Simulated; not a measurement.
## Single-point calculation of C2H7GaO

System: C2H7GaO.
Method: RKS PBE0-D4/def2-TZVPP.

The geometry is the reactant side of a reaction. The geometry comes from this level: PBE0-D4/def2-TZVP.

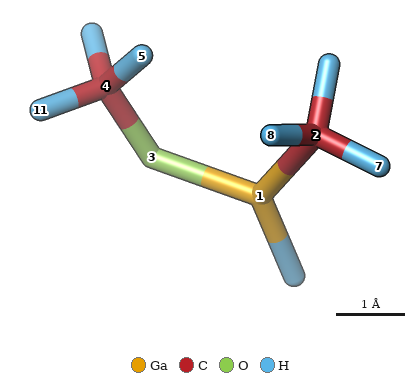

Fig. 1: The input geometry (stick view, seen at a tilt; atoms are numbered from 1 in the order of the input). Sticks mark near contacts. Bond lengths as drawn: C–Ga 1.96 Å, C–H 1.09 to 1.10 Å, C–O 1.40 Å, Ga–H 1.56 Å and Ga–O 1.79 Å.

Input file
```yaml
crystal:
  periodic: [false, false, false]
  atoms:
    - {symbol: Ga, position_ang: [-0.179148, -0.282335, 1.284334]}
    - {symbol: C, position_ang: [1.637983, -0.339432, 0.547494]}
    - {symbol: O, position_ang: [-1.509042, 0.154346, 0.168769]}
    - {symbol: C, position_ang: [-1.334015, 0.455368, -1.186579]}
    - {symbol: H, position_ang: [-0.287897, 0.391082, -1.517958]}
    - {symbol: H, position_ang: [-0.697663, -0.564355, 2.727301]}
    - {symbol: H, position_ang: [2.375247, -0.551090, 1.322624]}
    - {symbol: H, position_ang: [1.890795, 0.613179, 0.075952]}
    - {symbol: H, position_ang: [1.710727, -1.114705, -0.219510]}
    - {symbol: H, position_ang: [-1.920372, -0.234317, -1.805338]}
    - {symbol: H, position_ang: [-1.686613, 1.472160, -1.396989]}
basis:
  gaussian: {orbitals: def2-TZVPP}
hamiltonian: {xc: pbe0, dispersion: d4}
output: {orbitals: {seedname: orbitals}}
```

Run on 4 threads of Arm Neoverse V1, 23 GiB of memory available, shared host.

Launch command:
```bash
dft run in.yaml --threads 4 --pin off --events-out ev --progress --plain --max-ram 9574MiB
```

Output
```
Functional definition: PBE0
  name "PBE0"
  cite "Adamo & Barone, J. Chem. Phys. 110, 6158 (1999) doi:10.1063/1.478522"
  cite "Perdew, Burke & Ernzerhof, Phys. Rev. Lett. 77, 3865 (1996) doi:10.1103/PhysRevLett.77.3865"
  parent pbe
  parameter a = 0.25
  parameter kappa = 0.804
  parameter beta = 0.06672455060314922
  exchange = (1 - a)*pbe_x(kappa = kappa, mu = beta*pi^2/3) + a*exact_x
  correlation = pbe_c(beta = beta)
1337 factors; their error is unknown
mean field evaluation 1: about -56592.0897 eV, gradient 7.6e1 eV
mean field evaluation 2: about -56568.9238 eV, gradient 1.3e2 eV
mean field evaluation 4: about -56603.2232 eV, gradient 6.7e0 eV
mean field evaluation 8: about -56603.3192 eV, gradient 1.4e-1 eV
mean field evaluation 16: about -56603.5015 eV, gradient 1.3e-4 eV
mean field -56603.50146037 eV, -2080.1403114373 hartree, gradient 5.0e-5 eV, S^2 0.000000; 0 other end points of the search recorded, 0 dependent functions left out
reference -56603.50149530 eV, -2080.1403127211 hartree; 29, 29 occupied and 210, 210 virtual orbitals, 1337 factors
Total energy: -56603.66270678 eV, -2080.1462371336 hartree
```

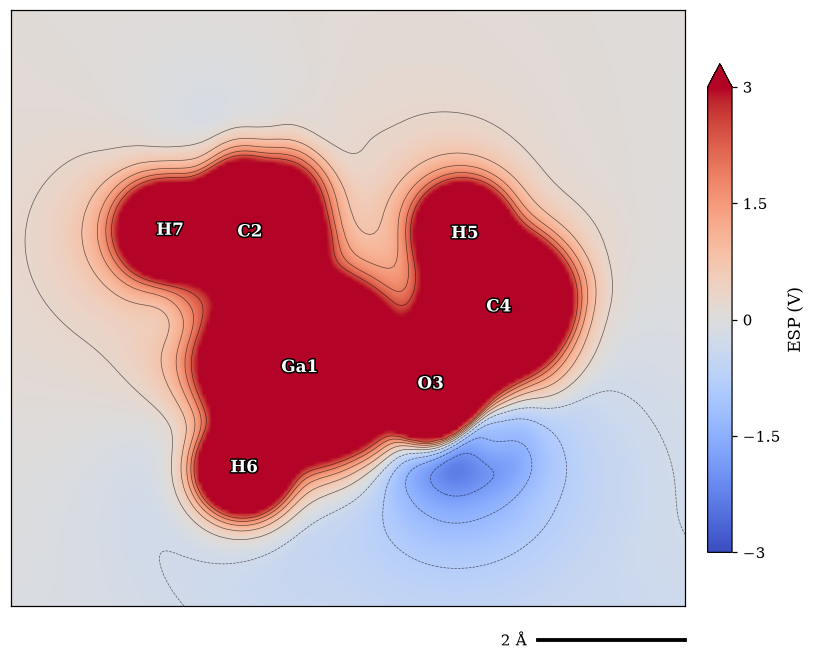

Fig. 2: Electrostatic potential on the plane of atoms C2, Ga1 and H6. Atoms in the plane: Ga, C, O and H.

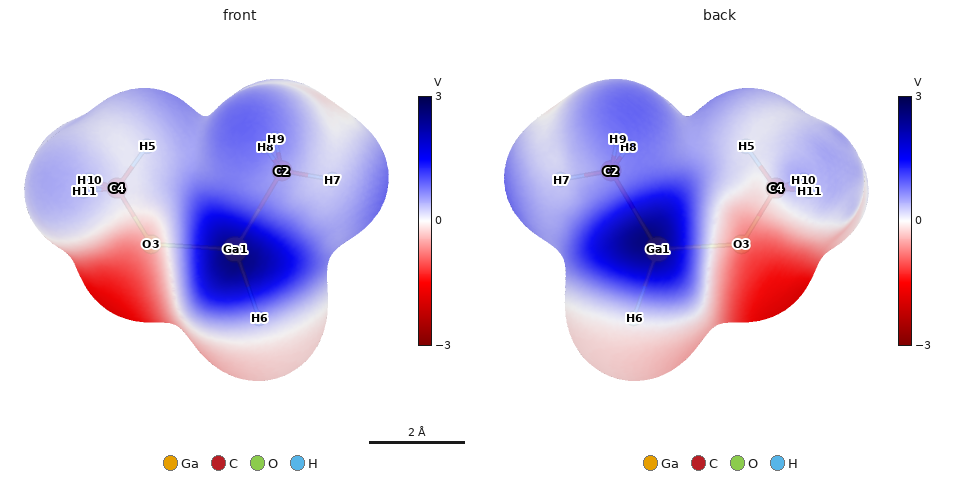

Fig. 3: The electrostatic potential painted on the density surface at 0.002 e/bohr³, seen face on and from behind; red is negative and blue positive. A positive charge is drawn to the negative regions and a negative charge to the positive ones.

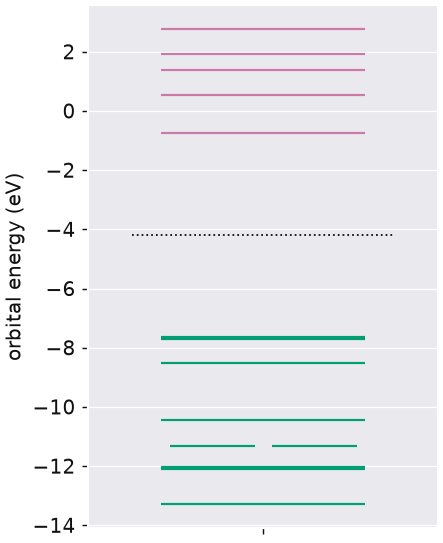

Fig. 4: Orbital energies near the frontier; the dotted line parts filled from empty levels, and levels within 0.02 eV of each other stand side by side. Highest filled −7.64 eV, lowest empty −0.75 eV, 6.89 eV apart.

Results in brief

- outcome: converged
- total energy: −56603.6627 eV
- mean-field energy: −56603.5015 eV
- dispersion energy: −0.1612 eV
- SCF solution under orbital rotations: stable
- HOMO: −7.64 eV
- LUMO: −0.75 eV
- wall time: 3.1 s (CPU time 11 s)
- peak memory: 0.58 GiB
